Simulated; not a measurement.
# F on a TiAl(101) slab cut from the P4/mmm phase: a line through a two-coordinate scan, part 4 of 4

One line of a two-coordinate grid on F on a TiAl(101) slab cut from the P4/mmm phase (12 atoms of substrate and one adsorbate in a 2 × 1 cell): position of F13 along the second surface vector, from above Al11 is varied, at position of F13 along the first surface vector, from above Al11 = 0.167.

DFT PBE, scalar-relativistic, plane waves, PAW. The steps go on from the part before.

## (9) The run at (1/6, 5/6) of the map's two axes

The input, input.yaml:

```yaml
crystal:
  lattice:
    - [5.6437148484, 0.0, 0.0]
    - [0.0, 4.9580382204, 0.0]
    - [0.0, 0.0, 20.1871504474]
  atoms:
    - { symbol: Ti, position: [0.0, 0.32392942, 0.1981458458] }
    - { symbol: Ti, position: [0.5, 0.32392942, 0.1981458458] }
    - { symbol: Al, position: [0.25, 0.82392942, 0.1981458458] }
    - { symbol: Al, position: [0.75, 0.82392942, 0.1981458458] }
    - { symbol: Ti, position: [0.0, 0.6376472306, 0.3123548628] }
    - { symbol: Ti, position: [0.5, 0.6376472306, 0.3123548628] }
    - { symbol: Al, position: [0.25, 0.140167878, 0.3113266804] }
    - { symbol: Al, position: [0.75, 0.140167878, 0.3113266804] }
    - { symbol: Ti, position: [0.0, 0.9594831303, 0.4225709853] }
    - { symbol: Ti, position: [0.5, 0.9594831303, 0.4225709853] }
    - { symbol: Al, position: [0.25, 0.4565330473, 0.4303306933] }
    - { symbol: Al, position: [0.75, 0.4565330473, 0.4303306933] }
    - { symbol: F, position: [0.3333333333, 1.2898663806, 0.5038170435] }
basis:
  ecutwfc: 420
kpoints:
  mp_grid: { grid: [5, 6, 1] }
hamiltonian:
  xc: pbe
  pseudopotentials: { kind: paw, paw: { folder: soft_1 } }
scf:
  occupations: { method: gaussian, width: 0.1 }
output:
  forces: true
  eigenvalues: true
relax:
  adjacent_minimum: "off"
  f_tol: 0.025
  max_steps: 16
  constraints:
    - { sites: [0, 1, 2, 3, 4, 5, 6, 7, 8, 9, 10, 11] }
    - { sites: [12], fix: xy }
efield:
  axis: 3
  dipole_correction: true
  ramp_width: 0.04
```

The run is started by

```sh
$ dft run input.yaml --threads 4 --pin off --max-ram 12288MiB --backend cpu --events-out ev --progress --plain --runs-dir out
```

What it wrote:

```text
Warning: RAYON_NUM_THREADS=4 ignored (pool sized by the plan → 4); use --threads N
Engine: dft, x86_64-unknown-linux-gnu
Pseudopotentials: kind: paw
Pseudopotential: Ti, paw, valence charge 12, recommended cutoff 420 eV (normal), <dir>
Pseudopotential: Al, paw, valence charge 3, recommended cutoff 420 eV (normal), <dir>
Pseudopotential: F, paw, valence charge 7, recommended cutoff 420 eV (normal), <dir>
Functional definition: PBE
  parameter kappa = 0.804
  parameter beta = 0.06672455060314922
  exchange = pbe_x(kappa = kappa, mu = beta*pi^2/3)
  correlation = pbe_c(beta = beta)
Crystal: 13 atoms, lattice volume = 564.872 Å³
Basis set: ecut = 420 eV, 11073 PW (Γ), exchange–correlation on 80×72×270 points (8 copies of the dense FFT grid, shifted against one another)
Bands: 62, of which v1, the nominal top of the filled ones, is band 49 counted from 1 (48 counted from 0)
Symmetry: 1 space group operations
Space group: P1 (ITA 1), of the structure as read, at distance tolerance 8.3e-5 Å
k-points: 16 of 30 (time reversal used)
Non-local potential: Ti, projectors of the file, l = 0: 3, l = 1: 2, l = 2: 3, l = 3: 1
Non-local potential: Al, projectors of the file, l = 0: 2, l = 1: 2, l = 2: 1
Non-local potential: F, projectors of the file, l = 0: 2, l = 1: 2, l = 2: 1
PAW form: soft (Blöchl's): semilocal exchange-correlation on the pseudo side does not see the compensation charge
PAW one-centre angular grid: Ti, 590 points (default); XC on 64 Gauss nodes
PAW one-centre angular grid: Al, 110 points (default); XC on 64 Gauss nodes
PAW one-centre angular grid: F, 110 points (default); XC on 64 Gauss nodes
Initial density: superposition of atomic densities (neutral atoms: chi_scale 0, normalization atom)
Initial wavefunctions: pseudopotential atomic-orbital guess
Functional: x = pbe(κ = 0.804, μ = 0.2195149727645171), c = pbe(β = 0.06672455060314922)
SCF iter   1: F=—  HF=-19037.457508 eV  |F-HF|=—  |Δ(HF+E_count)|=         —  Δρ=4.17e-2  dr2=4.91e1  ethr=3.10e-3  p=0.000 e·Å  D=4.53e-7 V/Å  ΔV_dip=-0.00 eV  dr2_dipole=3.44e-1  V_vac-E_F(+/−)=7.64/7.64 eV  ⟨swp⟩=9.1  Hψ=5153  notcnv=0
efield: sawtooth ramp at fractional position 0.8310 (placed from the atoms, in the widest stretch of the axis that holds none; the zero of the levels goes with the place), width 0.0400; the density the first Hamiltonian is built on has a dipole p = 0.000 e·Å; the dipole correction subtracts the counter field D = 4.53e-7 V/Å, which shifts the + side's vacuum level by -0.00 eV against the − side's; the planar-averaged density in the ramp window peaks in size at 9.9e-7 e/Å³
preconditioner: auto → LDOS  [metal: Δε(μ)=0.031 eV  Ē_g=4.388 eV  σ=0.100 eV  W_gap=0.17  n_scr=84 (ndim 8)  ℏωp=10.7 eV  f_vac=0.525  D(μ)=8.97/eV (n_scr^D=46)  β→1.0]
SCF iter   2: F=—  HF=-19033.558130 eV  |F-HF|=—  |Δ(HF+E_count)|=    3.90e0  Δρ=4.74e-2  dr2=3.66e1  ethr=3.10e-3  p=-0.043 e·Å  D=-1.37e-2 V/Å  ΔV_dip=0.28 eV  dr2_dipole=3.77e-2  V_vac-E_F(+/−)=4.26/3.98 eV  ⟨swp⟩=4.1  Hψ=2702  notcnv=0  defer=72
SCF iter   3: F=—  HF=-19031.439359 eV  |F-HF|=—  |Δ(HF+E_count)|=    2.12e0  Δρ=8.61e-3  dr2=1.84e0  ethr=3.10e-3  p=-0.038 e·Å  D=-1.22e-2 V/Å  ΔV_dip=0.25 eV  dr2_dipole=3.19e-2  V_vac-E_F(+/−)=5.43/5.18 eV  ⟨swp⟩=3.6  Hψ=2599  notcnv=0  defer=60
SCF iter   4: F=—  HF=-19031.306941 eV  |F-HF|=—  |Δ(HF+E_count)|=   1.32e-1  Δρ=3.20e-3  dr2=7.73e-2  ethr=1.90e-3  p=-0.082 e·Å  D=-2.62e-2 V/Å  ΔV_dip=0.53 eV  dr2_dipole=7.25e-5  V_vac-E_F(+/−)=4.94/4.42 eV  ⟨swp⟩=2.1  Hψ=1185  notcnv=0  defer=60
SCF iter   5: F=—  HF=-19031.311548 eV  |F-HF|=—  |Δ(HF+E_count)|=   4.61e-3  Δρ=1.86e-3  dr2=4.05e-2  ethr=7.97e-5  p=-0.081 e·Å  D=-2.59e-2 V/Å  ΔV_dip=0.52 eV  dr2_dipole=9.61e-4  V_vac-E_F(+/−)=4.76/4.24 eV  ⟨swp⟩=2.0  Hψ=1533  notcnv=0  defer=64
SCF iter   6: F=—  HF=-19031.313870 eV  |F-HF|=—  |Δ(HF+E_count)|=   2.32e-3  Δρ=9.34e-4  dr2=1.26e-2  ethr=4.17e-5  p=-0.078 e·Å  D=-2.50e-2 V/Å  ΔV_dip=0.51 eV  dr2_dipole=1.52e-6  V_vac-E_F(+/−)=4.74/4.23 eV  ⟨swp⟩=1.6  Hψ=933  notcnv=0  defer=64
SCF iter   7: F=—  HF=-19031.314509 eV  |F-HF|=—  |Δ(HF+E_count)|=   6.38e-4  Δρ=2.17e-4  dr2=3.82e-4  ethr=1.30e-5  p=-0.077 e·Å  D=-2.47e-2 V/Å  ΔV_dip=0.50 eV  dr2_dipole=4.38e-5  V_vac-E_F(+/−)=4.72/4.22 eV  ⟨swp⟩=2.1  Hψ=1146  notcnv=0  defer=64
SCF iter   8: F=—  HF=-19031.314645 eV  |F-HF|=—  |Δ(HF+E_count)|=   1.36e-4  Δρ=6.78e-5  dr2=3.15e-5  ethr=3.94e-7  p=-0.077 e·Å  D=-2.45e-2 V/Å  ΔV_dip=0.50 eV  dr2_dipole=6.78e-7  V_vac-E_F(+/−)=4.71/4.22 eV  ⟨swp⟩=2.7  Hψ=1544  notcnv=0  defer=64
SCF iter   9: F=-19031.314673 eV  HF=-19031.314671 eV  |F-HF|=1.16e-6  |Δ(HF+E_count)|=   2.69e-5  Δρ=3.58e-5  dr2=8.28e-6  ethr=1.61e-8  p=-0.076 e·Å  D=-2.45e-2 V/Å  ΔV_dip=0.49 eV  dr2_dipole=1.66e-8  V_vac-E_F(+/−)=4.71/4.21 eV  ⟨swp⟩=17.8  Hψ=5454  notcnv=0
SCF 1 converged in 9 iterations: F = -19031.314673 eV  dr2 = 8.28e-6
relax step   1: F+E_penalty+E_count = -19031.31467258 eV  Δ(F+E_penalty+E_count) = +0.000e0 eV  max|allowed force component| = 9.773e-2 eV/Å  Δτ_max = 0.0000 Å  (9 SCF iters, dr2 threshold 1.56e-5 eV, accepted)
Initial density: handed on by an earlier stage of this run
Initial wavefunctions: those handed on with the density
iter 1 solved again at ethr=4.07e-8 eV; its pass at ethr=3.10e-3 eV (dr2=3.95e-5 eV) is discarded
SCF iter   1: F=—  HF=-19031.314747 eV  |F-HF|=—  |Δ(HF+E_count)|=         —  Δρ=7.86e-5  dr2=3.97e-5  ethr=4.07e-8  p=-0.076 e·Å  D=-2.45e-2 V/Å  ΔV_dip=0.49 eV  dr2_dipole=8.39e-6  V_vac-E_F(+/−)=4.71/4.21 eV  ⟨swp⟩=2.0  Hψ=2664  notcnv=0
efield: sawtooth ramp at fractional position 0.8310 (handed on by an earlier solve), width 0.0400; the density the first Hamiltonian is built on has a dipole p = -0.076 e·Å; the dipole correction subtracts the counter field D = -2.45e-2 V/Å, which shifts the + side's vacuum level by +0.49 eV against the − side's; the planar-averaged density in the ramp window peaks in size at 2.4e-6 e/Å³
preconditioner: auto → LDOS  [metal: Δε(μ)=0.008 eV  Ē_g=3.986 eV  σ=0.100 eV  W_gap=0.04  n_scr=84 (ndim 8)  ℏωp=10.7 eV  f_vac=0.547  D(μ)=14.50/eV (n_scr^D=92)  β→1.0]
SCF iter   2: F=—  HF=-19031.314895 eV  |F-HF|=—  |Δ(HF+E_count)|=   1.47e-4  Δρ=4.74e-5  dr2=1.46e-5  ethr=4.07e-8  p=-0.075 e·Å  D=-2.42e-2 V/Å  ΔV_dip=0.49 eV  dr2_dipole=5.86e-7  V_vac-E_F(+/−)=4.70/4.21 eV  ⟨swp⟩=2.1  Hψ=1315  notcnv=0
SCF iter   3: F=—  HF=-19031.314894 eV  |F-HF|=—  |Δ(HF+E_count)|=   7.46e-7  Δρ=1.67e-5  dr2=2.13e-6  ethr=1.50e-8  p=-0.076 e·Å  D=-2.42e-2 V/Å  ΔV_dip=0.49 eV  dr2_dipole=6.82e-9  V_vac-E_F(+/−)=4.70/4.21 eV  ⟨swp⟩=2.2  Hψ=1320  notcnv=0
SCF iter   4: F=—  HF=-19031.314895 eV  |F-HF|=—  |Δ(HF+E_count)|=   7.76e-7  Δρ=6.29e-6  dr2=2.49e-7  ethr=2.20e-9  p=-0.075 e·Å  D=-2.42e-2 V/Å  ΔV_dip=0.49 eV  dr2_dipole=4.67e-9  V_vac-E_F(+/−)=4.70/4.21 eV  ⟨swp⟩=2.6  Hψ=1327  notcnv=0
SCF iter   5: F=-19031.314895 eV  HF=-19031.314895 eV  |F-HF|=2.28e-7  |Δ(HF+E_count)|=   5.85e-7  Δρ=2.79e-6  dr2=2.50e-8  ethr=1.03e-10  p=-0.075 e·Å  D=-2.42e-2 V/Å  ΔV_dip=0.49 eV  dr2_dipole=1.26e-11  V_vac-E_F(+/−)=4.70/4.21 eV  ⟨swp⟩=8.8  Hψ=3865  notcnv=0
SCF 2 converged in 5 iterations: F = -19031.314895 eV  dr2 = 2.50e-8
relax step   2: F+E_penalty+E_count = -19031.31489543 eV  Δ(F+E_penalty+E_count) = -2.228e-4 eV  max|allowed force component| = 6.539e-2 eV/Å  Δτ_max = 0.0027 Å  (5 SCF iters, accepted)
SCF iter   1: F=—  HF=-19031.314945 eV  |F-HF|=—  |Δ(HF+E_count)|=         —  Δρ=1.40e-4  dr2=1.39e-4  ethr=1.66e-6  p=-0.075 e·Å  D=-2.42e-2 V/Å  ΔV_dip=0.49 eV  dr2_dipole=3.68e-5  V_vac-E_F(+/−)=4.70/4.21 eV  ⟨swp⟩=2.0  Hψ=1666  notcnv=0
efield: sawtooth ramp at fractional position 0.8310 (handed on by an earlier solve), width 0.0400; the density the first Hamiltonian is built on has a dipole p = -0.075 e·Å; the dipole correction subtracts the counter field D = -2.42e-2 V/Å, which shifts the + side's vacuum level by +0.49 eV against the − side's; the planar-averaged density in the ramp window peaks in size at 2.4e-6 e/Å³
preconditioner: auto → LDOS  [metal: Δε(μ)=0.007 eV  Ē_g=3.990 eV  σ=0.100 eV  W_gap=0.04  n_scr=84 (ndim 8)  ℏωp=10.7 eV  f_vac=0.547  D(μ)=14.50/eV (n_scr^D=92)  β→1.0]
SCF iter   2: F=—  HF=-19031.314904 eV  |F-HF|=—  |Δ(HF+E_count)|=   4.07e-5  Δρ=6.03e-5  dr2=2.20e-5  ethr=1.43e-7  p=-0.074 e·Å  D=-2.36e-2 V/Å  ΔV_dip=0.48 eV  dr2_dipole=3.30e-6  V_vac-E_F(+/−)=4.69/4.21 eV  ⟨swp⟩=3.0  Hψ=1621  notcnv=0
SCF iter   3: F=—  HF=-19031.315070 eV  |F-HF|=—  |Δ(HF+E_count)|=   1.66e-4  Δρ=1.15e-5  dr2=1.51e-6  ethr=2.27e-8  p=-0.074 e·Å  D=-2.36e-2 V/Å  ΔV_dip=0.48 eV  dr2_dipole=3.17e-8  V_vac-E_F(+/−)=4.69/4.21 eV  ⟨swp⟩=2.6  Hψ=1335  notcnv=0
SCF iter   4: F=—  HF=-19031.315070 eV  |F-HF|=—  |Δ(HF+E_count)|=   4.08e-7  Δρ=5.82e-6  dr2=3.82e-7  ethr=1.56e-9  p=-0.074 e·Å  D=-2.36e-2 V/Å  ΔV_dip=0.48 eV  dr2_dipole=4.54e-8  V_vac-E_F(+/−)=4.69/4.21 eV  ⟨swp⟩=2.8  Hψ=1404  notcnv=0
SCF iter   5: F=-19031.315070 eV  HF=-19031.315070 eV  |F-HF|=1.19e-8  |Δ(HF+E_count)|=   1.50e-7  Δρ=2.52e-6  dr2=7.00e-8  ethr=1.03e-10  p=-0.074 e·Å  D=-2.36e-2 V/Å  ΔV_dip=0.48 eV  dr2_dipole=2.22e-9  V_vac-E_F(+/−)=4.69/4.21 eV  ⟨swp⟩=9.9  Hψ=4181  notcnv=0
SCF 3 converged in 5 iterations: F = -19031.315070 eV  dr2 = 7.00e-8
relax step   3: F+E_penalty+E_count = -19031.31507048 eV  Δ(F+E_penalty+E_count) = -1.751e-4 eV  max|allowed force component| = 3.065e-4 eV/Å  Δτ_max = 0.0054 Å  (5 SCF iters, accepted)
SCF converged after 5 iterations
Free energy (F): -19031.315070 eV
Harris-Foulkes:  -19031.315070 eV  (|F-HF|=1.19e-8)
Internal energy: -19031.242509 eV  (E = F + TS)
E sigma→0 (E₀):  -19031.278790 eV
Entropy (-TS):   -0.072561 eV (-5.582 meV/atom)
Fermi energy:    1.108690 eV
Dipole field:    D = -0.023614 V/Å  (p = -0.073716 e·Å, saw-weighted, corrected)
Work function:   Φ+ = 4.6890 eV   Φ− = 4.2122 eV
Levels:          The Fermi level and band energies are counted from a zero that moves with the ramp; work functions are not
--- Per-component energies (eV) ---
  E_band       = -1948.803953
  E_kinetic    = 2014.801670
  E_local      = -49673.028721  (includes V_loc(G=0)·N_el)
  E_nonlocal   = 516.543809
  E_hartree    = 23735.831127
  E_xc         = -994.952892
  E_vxc        = -1139.396501  (∫ρ·V_xc dr)
  E_paw        = -9276.288166  (= ΣΔE_a)
  E_vpaw       = -1138.213430  (= ΣTr[D̂ρ^β])
  E_aug_tail   = 0.000202  (compensation charges beyond the density's cutoff)
  E_efield     = 0.000870  (sawtooth field / dipole correction)
  E_vefield    = -1.184641  (∫n·V_field dr)
  E_ewald      = 14645.849592
  E_smearing   = -0.072561  (= −TS)
  E_closure    = -0.000000  (closes the sum)
  Σ components = -19031.315070   (vs F -19031.315070, Δ=0.00e0)
--- Forces (eV/Å), atoms counted from 1 ---
  atom   1  Ti    -0.01690749     0.00806203     0.35467270
  atom   2  Ti     0.00467257    -0.01404194     0.29096575
  atom   3  Al     0.00110814     0.03761429    -0.30856731
  atom   4  Al     0.00558667     0.01684793    -0.30973758
  atom   5  Ti     0.10538125    -0.00401960    -0.01072767
  atom   6  Ti    -0.00609402    -0.16049093     0.20926747
  atom   7  Al     0.00270282    -0.05042676     0.07620578
  atom   8  Al     0.01851907    -0.04973222     0.01998203
  atom   9  Ti    -0.40054757    -0.26275589    -0.09269102
  atom  10  Ti     0.20242347     0.14967703     0.45119424
  atom  11  Al    -0.28177142     1.16207024    -0.39206811
  atom  12  Al     0.44214587     0.19719108    -0.28878790
  atom  13  F     -0.07722493    -1.02997846     0.00030649
  max |Σ_I F_I| component: 1.68e-5 eV/Å
--- Band table (eV; the first three rows and the last of 16) ---
  k-point 0: bands = ["-55.7688", "-55.7562", "-55.7125", "-55.6498", "-55.3624", "-55.3049", "-32.2192", "-32.1825", "-32.1595", "-32.1319", "-32.1050", "-32.0769", "-32.0662", "-32.0363", "-31.9942", "-31.9429", "-31.8048", "-31.7788", "-31.7233", "-31.6481", "-31.6419", "-31.5263", "-31.4741", "-31.3385", "-23.5371", "-7.3860", "-6.3180", "-5.3232", "-4.9829", "-4.9482", "-3.9128", "-3.1169", "-2.7706", "-2.1368", "-1.3642", "-1.2119", "-1.0669", "-0.9974", "-0.8871", "-0.6357", "-0.5727", "-0.4696", "-0.4652", "0.1711", "0.2927", "0.5397", "0.7088", "0.8595", "1.0730", "1.1415", "1.3024", "1.9106", "1.9858", "2.2268", "2.3629", "2.6390", "2.7037", "2.7780", "2.9605", "3.0562", "3.1295", "3.2145"]
  k-point 1: bands = ["-55.7688", "-55.7562", "-55.7125", "-55.6498", "-55.3624", "-55.3049", "-32.2196", "-32.1824", "-32.1596", "-32.1320", "-32.1049", "-32.0770", "-32.0666", "-32.0367", "-31.9945", "-31.9432", "-31.8048", "-31.7787", "-31.7231", "-31.6481", "-31.6419", "-31.5262", "-31.4741", "-31.3386", "-23.5368", "-7.2341", "-6.2610", "-5.2903", "-4.9895", "-4.9242", "-3.9030", "-3.1780", "-2.6103", "-2.2109", "-2.0403", "-1.4476", "-1.3037", "-1.2347", "-0.7492", "-0.5169", "-0.3373", "-0.1599", "-0.1028", "0.2740", "0.3906", "0.5508", "0.6804", "0.8180", "1.0578", "1.1118", "1.4074", "1.8161", "1.9040", "2.1135", "2.2733", "2.5360", "2.6143", "2.7244", "2.9482", "2.9915", "3.1341", "3.2307"]
  k-point 2: bands = ["-55.7688", "-55.7561", "-55.7125", "-55.6498", "-55.3624", "-55.3049", "-32.2202", "-32.1823", "-32.1597", "-32.1323", "-32.1047", "-32.0772", "-32.0675", "-32.0374", "-31.9951", "-31.9439", "-31.8047", "-31.7784", "-31.7227", "-31.6481", "-31.6419", "-31.5262", "-31.4740", "-31.3386", "-23.5363", "-6.8363", "-6.1542", "-5.2368", "-5.0420", "-4.8914", "-3.9856", "-3.2970", "-2.7442", "-2.2053", "-2.1741", "-2.0238", "-1.6624", "-1.0724", "-0.7081", "-0.4455", "-0.3228", "-0.0544", "0.2889", "0.3903", "0.4765", "0.6454", "0.8091", "0.8676", "1.0951", "1.3027", "1.5916", "1.6492", "1.7011", "1.9022", "2.1329", "2.2038", "2.2619", "2.4938", "2.7986", "2.9271", "2.9911", "3.0429"]
  k-point 15: bands = ["-55.7498", "-55.7485", "-55.7320", "-55.6573", "-55.3427", "-55.3248", "-32.2028", "-32.1816", "-32.1663", "-32.0879", "-32.0833", "-32.0281", "-32.0130", "-31.9703", "-31.9497", "-31.9285", "-31.8088", "-31.7982", "-31.7609", "-31.7432", "-31.6451", "-31.5120", "-31.5021", "-31.4883", "-23.5366", "-6.6011", "-6.0683", "-5.5735", "-5.1767", "-5.0116", "-4.4947", "-3.8404", "-3.2651", "-2.5488", "-1.4698", "-1.0233", "-0.9418", "-0.6563", "-0.2223", "-0.1420", "-0.0259", "0.1792", "0.3449", "0.4787", "0.6111", "0.8705", "0.9097", "0.9824", "1.2017", "1.3092", "1.3675", "1.5784", "1.8232", "1.8912", "2.0768", "2.1831", "2.2878", "2.6294", "2.6894", "2.7498", "2.8231", "2.8910"]
--- Relaxed structure (3 steps of the walk, 3 accepted, 0 SCFs on fresh bases) ---
  F+E_penalty+E_count = -19031.31507048 eV   max|allowed force component| = 3.065e-4 eV/Å
  atoms:
    - { symbol: Ti, position: [0.0, 0.32392941999999997, 0.19814584579999997] }
    - { symbol: Ti, position: [0.49999999999999994, 0.32392941999999997, 0.19814584579999997] }
    - { symbol: Al, position: [0.24999999999999997, 0.8239294199999999, 0.19814584579999997] }
    - { symbol: Al, position: [0.7499999999999999, 0.8239294199999999, 0.19814584579999997] }
    - { symbol: Ti, position: [0.0, 0.6376472305999998, 0.31235486279999997] }
    - { symbol: Ti, position: [0.49999999999999994, 0.6376472305999998, 0.31235486279999997] }
    - { symbol: Al, position: [0.24999999999999997, 0.140167878, 0.3113266804] }
    - { symbol: Al, position: [0.7499999999999999, 0.140167878, 0.3113266804] }
    - { symbol: Ti, position: [0.0, 0.9594831302999999, 0.4225709852999999] }
    - { symbol: Ti, position: [0.49999999999999994, 0.9594831302999999, 0.4225709852999999] }
    - { symbol: Al, position: [0.24999999999999997, 0.45653304729999994, 0.4303306932999999] }
    - { symbol: Al, position: [0.7499999999999999, 0.45653304729999994, 0.4303306932999999] }
    - { symbol: F, position: [0.3333333333, 1.2898663806, 0.5034198253065865] }
```

Wall time 22 s (4 threads of Intel Xeon 6975P-C (Granite Rapids), shared host); peak memory 1.4 GiB.

Step by step:

| step | energy from step 1 (eV/cell) | largest force component (eV/Å) |
| --- | --- | --- |
| 1 | 0.0000 | 0.0977 |
| 2 | -0.0002 | 0.0654 |
| 3 | -0.0004 | 0.0003 |

Step 1 is the start.

This gives work function 4.69 eV (top face), 4.21 eV (bottom face); dipole along +c -0.074 e·Å per cell.

## (10) Results

What follows sums up all 4 parts.

| position of F13 along the second surface vector, from above Al11 | step | energy (eV) | slope (eV per unit fraction) | height above the surface (Å) | work function of the top face (eV) | dipole moment (e·Å) |
| --- | --- | --- | --- | --- | --- | --- |
| 0.000 | 3 | 1.06 | −0.5 | 1.68 | 5.15 | −0.148 |
| 0.167 | 4 | 0.54 | −5.7 | 1.48 | 4.81 | −0.096 |
| 0.333 | 5 | 0.00 | 1.2 | 1.32 | 4.54 | −0.054 |
| 0.500 | 7 | 0.23 | 1.5 | 1.47 | 4.76 | −0.087 |
| 0.667 | 8 | 0.30 | −1.4 | 1.35 | 4.55 | −0.053 |
| 0.833 | 9 | 0.67 | 5.1 | 1.48 | 4.69 | −0.074 |

Energies count from the lowest point of the line. Slopes come from the forces (and the stress, where the cell changes), not from differences of energies.

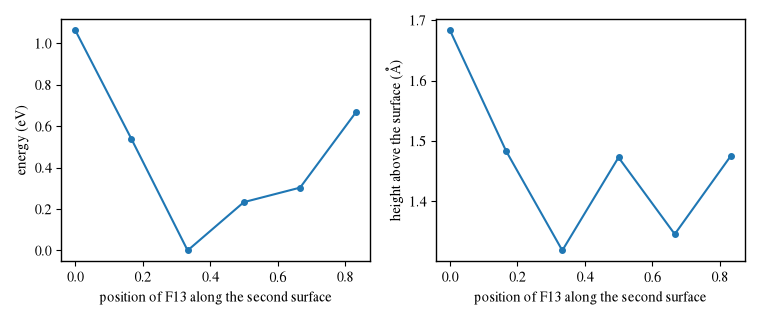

Energy and height above the surface along the line.

```csv
run,outcome
"step 6, run with mp_grid.grid [6, 8, 1], ecutwfc left out (against step 5)",+0.2 meV/atom
```

What this shows: Along the line the energy is lowest at 0.333. The highest point computed, at 0.000, lies 1.06 eV above the lowest. This is one cut through a surface in two coordinates; the map's lowest point lies off it. Spin polarisation is off in the runs that give these values; a magnetic solution could lie lower.
